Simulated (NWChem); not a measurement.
# H2O (water) at 3 levels

Aim: a comparison of 3 runs (BHLYP/aug-cc-pVTZ, M06-L/aug-cc-pVTZ, r2SCAN/aug-cc-pVTZ) of H2O (water). 

Program for the calculation: NWChem 7.3.0.

**What is known from experiment.**

The water molecule has been measured as vapour, isolated in solid neon, and enclosed singly in $\mathrm{C_{60}}$, where the cage alters its properties.

Infrared absorption of solid $\mathrm{H_2O@C_{60}}$ at 5 K puts the bending fundamental $\nu_2$ at $1569.2\ \mathrm{cm^{-1}}$ for ortho and $1571.0\ \mathrm{cm^{-1}}$ for para water, and the symmetric stretch $\nu_1$ at $3573.2$ and $3573.7\ \mathrm{cm^{-1}}$ respectively [2]. The antisymmetric stretch $\nu_3$, an average of two rovibrational lines, is $3659.6\ \mathrm{cm^{-1}}$ [2]. Combination bands lie at $5205.2$ ($\nu_2+\nu_3$), $6716.6$ ($2\nu_2+\nu_3$, 10 K) and $7065.8\ \mathrm{cm^{-1}}$ ($\nu_1+\nu_3$) [2]. The overtones $2\nu_2$, $3105.5\ \mathrm{cm^{-1}}$ at 10 K, and $2\nu_1$, $7027.0\ \mathrm{cm^{-1}}$, are estimates from para lines less their rotational energy [2]. Relative to free water, the cage lowers the bend and its overtone by 1.6% and the other frequencies by about 2.4% [2]. In solid neon at 6.5 K, a water band in the bending region appears at $1595.9\ \mathrm{cm^{-1}}$ [3]. Anharmonicity places the fundamentals of free water below its harmonic wavenumbers, by roughly $180\ \mathrm{cm^{-1}}$ for the stretches and $50\ \mathrm{cm^{-1}}$ for the bend, and the cage shift is additional.

The caged molecule also absorbs at $110\ \mathrm{cm^{-1}}$ through quantised motion of its centre of mass [2]. Fitted ground-state rotational constants, which absorb translation–rotation coupling, are $A=24.15\pm0.17$, $B=15.3\pm0.8$ and $C=8.48\pm0.07\ \mathrm{cm^{-1}}$ [2]. The dipole moment is $0.50\pm0.05$ D from infrared intensities, against $0.51\pm0.05$ D from earlier dielectric measurements [2]. Both are about a quarter of the free-molecule value, a reduction ascribed to the opposing dipole induced in the cage [2].

For $\mathrm{H_2{}^{17}O}$ vapour at 0.1–0.3 Pa, Lamb-dip spectroscopy gives $216698971.73\pm0.02$ MHz for the $1_{11}\leftarrow0_{00}$ line of the $(200)\leftarrow(000)$ overtone, with hyperfine structure removed [4]. This is a single rovibrational line, not the band origin. The $^{17}\mathrm{O}$ quadrupole coupling constants in the excited (200) state are $\chi_{aa}=-8.86\pm0.09$ and $\chi_{bb}=-1.86\pm0.14$ MHz, with $3\sigma$ uncertainties [4].

Electron impact gives an appearance energy of $12.6\pm0.5$ eV for $\mathrm{H_2O^+}$, measured on residual water from a copper carboxylate sample [5]. Emission from excited $\mathrm{H_2O^+}$ in high bending levels begins at $15.8\pm0.3$ eV, compared with an earlier $15.0\pm0.5$ eV [1]; these are not lowest ionisation energies.

Dissociation to $\mathrm{OH}(A\,^2\Sigma^+)$ has an emission threshold of $9.4\pm0.3$ eV, just above the thermochemical minimum, while an earlier measurement gave $9.0\pm0.3$ eV [1]. The two agree within their uncertainties. Balmer-$\alpha$ emission from the hydrogen fragment starts at $17.74\pm0.3$ eV, and emission from $\mathrm{OH^+}(A\,^3\Pi)$ at about $23.0\pm0.3$ eV [1]. The latter exceeds its thermochemical minimum by more than 1 eV, so it is better read as an onset of detectable emission than as a reaction energy.

Sources

[1] "Diagnostics of collisions between electrons and water molecules in near-ultraviolet and visible wavelengths" (2019, arXiv:1909.08878)
[2] "Infrared spectroscopy of endohedral water in C$_{60}$" (2021, arXiv:2102.06389)
[3] "Separate silicate and carbonaceous solids formed from mixed atomic and molecular species diffusing in neon ice" (2020, arXiv:2002.10728)
[4] "Hyperfine-Resolved Near-Infrared Spectra of H217O" (2021, doi:10.1021/acs.jpca.1c05681)
[5] "Electron interaction with copper(II) carboxylate compounds" (2018, doi:10.3762/bjnano.9.38)

The runs below aren't set against these values.

### 1 The system as given

H2O: 3 atoms, total charge 0, spin state singlet. SMILES: `O`. The shape is that of a PBE0-D4/def2-TZVP optimisation.

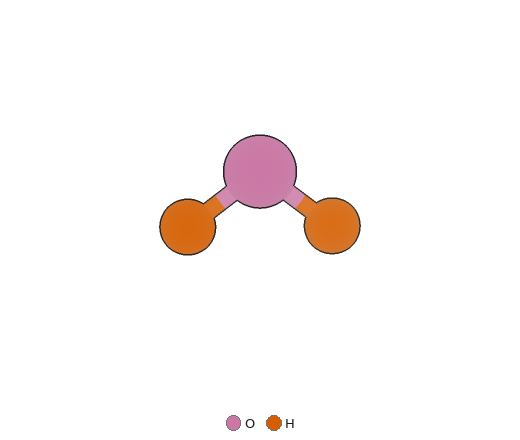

Viewed from a chosen angle; oxygen pink, hydrogen orange.

### 2 Energy and gradient at BHLYP/aug-cc-pVTZ (run 1)

Input file run.py:

```python
from ase import Atoms
from ase.calculators.nwchem import NWChem

mol = Atoms(['O', 'H', 'H'], positions=[
    [-0.302700, 0.200200, -0.140600],
    [0.466500, 0.548400, 0.315300],
    [-0.163800, -0.748600, -0.174700],
])

calc = NWChem(
    label='h2o',
    theory='dft',
    memory='2200 mb',
    basis='aug-cc-pVTZ',
    basispar='spherical bse',
    dft={'xc': 'bhlyp', 'mult': '1', 'grid': 'fine', 'convergence': 'energy 1e-08', 'iterations': '100', 'mulliken': None},
)
mol.calc = calc

forces = mol.get_forces()
print("Total energy (eV):", round(mol.get_potential_energy(), 6))
print("forces (eV/A):")
for s, f in zip(mol.symbols, forces):
    print(f"{s:2s} {f[0]:10.5f} {f[1]:10.5f} {f[2]:10.5f}")
print("dipole (e A):", mol.get_dipole_moment().round(4))
```

Launch:

```
$ export ASE_NWCHEM_COMMAND="nwchem PREFIX.nwi > PREFIX.nwo"
$ python run.py
```

Output:

```text
Total energy (eV): -2079.545276
forces (eV/A):
O     0.48933   -0.32170    0.22749
H    -0.39590   -0.14897   -0.23114
H    -0.09343    0.47061    0.00365
dipole (e A): [ 0.3092 -0.2045  0.1436]
```

The calculator wrote h2o.nwi:

```
title "h2o"

permanent_dir h2o

scratch_dir h2o

start h2o

geometry units angstrom nocenter noautosym noautoz
  O  -3.0270000000000002e-01 2.0019999999999999e-01 -1.4060000000000000e-01
  H  4.6650000000000003e-01 5.4840000000000000e-01 3.1530000000000002e-01
  H  -1.6380000000000000e-01 -7.4860000000000004e-01 -1.7469999999999999e-01
end

memory 2200 mb

basis spherical bse noprint
   * library aug-cc-pVTZ
end

dft
  xc bhlyp
  mult 1
  grid fine
  convergence energy 1e-08
  iterations 100
  mulliken
end

task dft gradient
```

h2o.nwo:

```text
Northwest Computational Chemistry Package (NWChem) 7.3.0
             --------------------------------------------------------

           Job information
           ---------------

    nwchem branch   = 7.3.0
    use scalapack   = T
    input           = h2o.nwi
    prefix          = h2o.
    data base       = h2o/h2o.db
    status          = startup
    nproc           =        1

           Memory information
           ------------------

[... 5 lines left out ...]
    hardfail = no
[... 84 lines left out ...]
  convergence criterion.
[... 40 lines left out ...]
          Spatial weights used:  Erf1
[... 32 lines left out ...]
 1-e energy   =    -121.684949
[... 37 lines left out ...]
           Coulomb energy =       46.743733168903
[... 712 lines left out ...]
          Convergence on density requested:  1.00D-05
[... 26 lines left out ...]
          total energy or number of iterations.
[... 34 lines left out ...]
                 ----------------------------------------
                 |  Time  |  1-e(secs)   |  2-e(secs)   |
                 ----------------------------------------
                 |  CPU   |       0.01   |       3.77   |
                 ----------------------------------------
                 |  WALL  |       0.01   |       3.77   |
                 ----------------------------------------

 Task  times  cpu:       12.0s     wall:       12.0s
 Total times  cpu:       12.1s     wall:       12.1s
```

Run time: 14 s. Hardware: 1 thread of Intel Xeon Platinum 8259CL at 2.50GHz (Skylake/Cascade Lake), shared host; peak memory 0.12 GiB.

### 3 Energy and forces at M06-L/aug-cc-pVTZ (run 2)

Input file run.py:

```python
from ase import Atoms
from ase.calculators.nwchem import NWChem

atoms = Atoms('OHH', positions=[
    [-0.302700, 0.200200, -0.140600],
    [0.466500, 0.548400, 0.315300],
    [-0.163800, -0.748600, -0.174700],
])

calc = NWChem(
    label='input',
    theory='dft',
    memory='2200 mb',
    basis='aug-cc-pVTZ',
    basispar='spherical bse',
    dft={'xc': 'm06-l', 'mult': '1', 'grid': 'fine', 'convergence': 'energy 1e-08', 'iterations': '100', 'mulliken': None},
)
atoms.calc = calc

forces = atoms.get_forces()
e = atoms.get_potential_energy()
print(f"E = {e:.6f} eV")
print("forces (eV/A):")
for s, f in zip(atoms.symbols, forces):
    print(f"{s:2s} {f[0]:10.5f} {f[1]:10.5f} {f[2]:10.5f}")
print("dipole (e A):", atoms.get_dipole_moment().round(4))
```

Launch:

```
$ export ASE_NWCHEM_COMMAND="nwchem PREFIX.nwi > PREFIX.nwo"
$ python run.py
```

Output:

```text
E = -2080.167660 eV
forces (eV/A):
O    -0.04901    0.03440   -0.02252
H    -0.01424   -0.09549   -0.01867
H     0.06325    0.06114    0.04124
dipole (e A): [ 0.2906 -0.1922  0.135 ]
```

The calculator wrote input.nwi:

```
title "input"

permanent_dir input

scratch_dir input

start input

geometry units angstrom nocenter noautosym noautoz
  O  -3.0270000000000002e-01 2.0019999999999999e-01 -1.4060000000000000e-01
  H  4.6650000000000003e-01 5.4840000000000000e-01 3.1530000000000002e-01
  H  -1.6380000000000000e-01 -7.4860000000000004e-01 -1.7469999999999999e-01
end

memory 2200 mb

basis spherical bse noprint
   * library aug-cc-pVTZ
end

dft
  xc m06-l
  mult 1
  grid fine
  convergence energy 1e-08
  iterations 100
  mulliken
end

task dft gradient
```

input.nwo:

```text
Northwest Computational Chemistry Package (NWChem) 7.3.0
             --------------------------------------------------------

           Job information
           ---------------

    nwchem branch   = 7.3.0
    use scalapack   = T
    input           = input.nwi
    prefix          = input.
    data base       = input/input.db
    status          = startup
    nproc           =        1

           Memory information
           ------------------

[... 5 lines left out ...]
    hardfail = no
[... 84 lines left out ...]
  convergence criterion.
[... 38 lines left out ...]
          Spatial weights used:  Erf1
[... 32 lines left out ...]
 1-e energy   =    -121.684949
[... 35 lines left out ...]
           Coulomb energy =       46.715515829656
[... 712 lines left out ...]
          Convergence on density requested:  1.00D-05
[... 24 lines left out ...]
          total energy or number of iterations.
[... 34 lines left out ...]
                 ----------------------------------------
                 |  Time  |  1-e(secs)   |  2-e(secs)   |
                 ----------------------------------------
                 |  CPU   |       0.01   |       3.92   |
                 ----------------------------------------
                 |  WALL  |       0.01   |       3.92   |
                 ----------------------------------------

 Task  times  cpu:       15.5s     wall:       15.5s
 Total times  cpu:       15.5s     wall:       15.5s
```

It took 17 s on 1 thread of Intel Xeon Platinum 8259CL at 2.50GHz (Skylake/Cascade Lake), shared host; peak memory 0.12 GiB.

### 4 Energy and forces at r2SCAN/aug-cc-pVTZ (run 3)

Input file h2o.nw:

```
START h2o
memory 2200 mb
GEOMETRY units angstrom noautosym nocenter noautoz
   O       -0.302700       0.200200      -0.140600
   H        0.466500       0.548400       0.315300
   H       -0.163800      -0.748600      -0.174700
END
BASIS spherical bse
   * library aug-cc-pVTZ
END
DFT
   xc r2scan
   grid fine
   convergence energy 1e-08
   maxiter 100
   mulliken
   noprint "final vectors analysis"
END
TASK dft gradient
```

Launch:

```
$ nwchem h2o.nw > h2o.out
```

Output:

```text
[...]
          Wavefunction type:  closed shell.
          No. of atoms     :     3
          No. of electrons :    10
[...]
          Charge           :     0
          Spin multiplicity:     1
[...]
          AO basis - number of functions:    92
[...]
              XC Information
              --------------
                      r^2SCAN Method XC Functional
               r^2SCAN metaGGA Exchange Functional  1.000
                     r^2SCAN Correlation Potential  1.000
[...]
 d= 0,ls=0.0,diis     1    -76.3840567540 -8.56D+01  6.25D-03  3.94D-01     1.5
[...]
 d= 0,ls=0.0,diis     7    -76.4226667242 -3.44D-09  7.34D-08  1.94D-11     8.5
         Total DFT energy =      -76.422666724166
      One electron energy =     -123.009148235077
           Coulomb energy =       46.705342147906
    Exchange-Corr. energy =       -9.290162055765
 Nuclear repulsion energy =        9.171301418770
[...]
  wavefunction    = closed shell
                         DFT ENERGY GRADIENTS
    atom               coordinates                        gradient
                 x          y          z           x          y          z
   1 O      -0.572020   0.378323  -0.265695    0.002539  -0.001718   0.001175
   2 H       0.881557   1.036326   0.595831   -0.001523   0.000311  -0.000787
   3 H      -0.309537  -1.414649  -0.330135   -0.001017   0.001407  -0.000388
[...]
```

It took 14 s on 1 thread of Intel Xeon Platinum 8259CL at 2.50GHz (Skylake/Cascade Lake), shared host; peak memory 0.12 GiB.

### 5 The series

```csv
run,level,energy (Eh),dipole moment (D),HOMO energy (eV),LUMO energy (eV),wall time
1,BHLYP/aug-cc-pVTZ,-76.421880,1.91,-10.91,-0.07,14 s
2,M06-L/aug-cc-pVTZ,-76.444752,1.79,-7.52,-0.60,17 s
3,r2SCAN/aug-cc-pVTZ,-76.422667,1.83,–,–,14 s
```

### 6 What came out

| quantity | value |
| --- | --- |
| run 3: total energy | -76.42267 Eh |
| run 3: dipole moment | 1.83 D |
| run 3: largest force on an atom | 0.169 eV/Å |

In words: The dipole moment (its size) runs from 1.79 D (M06-L/aug-cc-pVTZ) to 1.91 D (BHLYP/aug-cc-pVTZ). Totals of different functionals can't be ranked against each other. All runs together took 45 s, the longest 17 s.
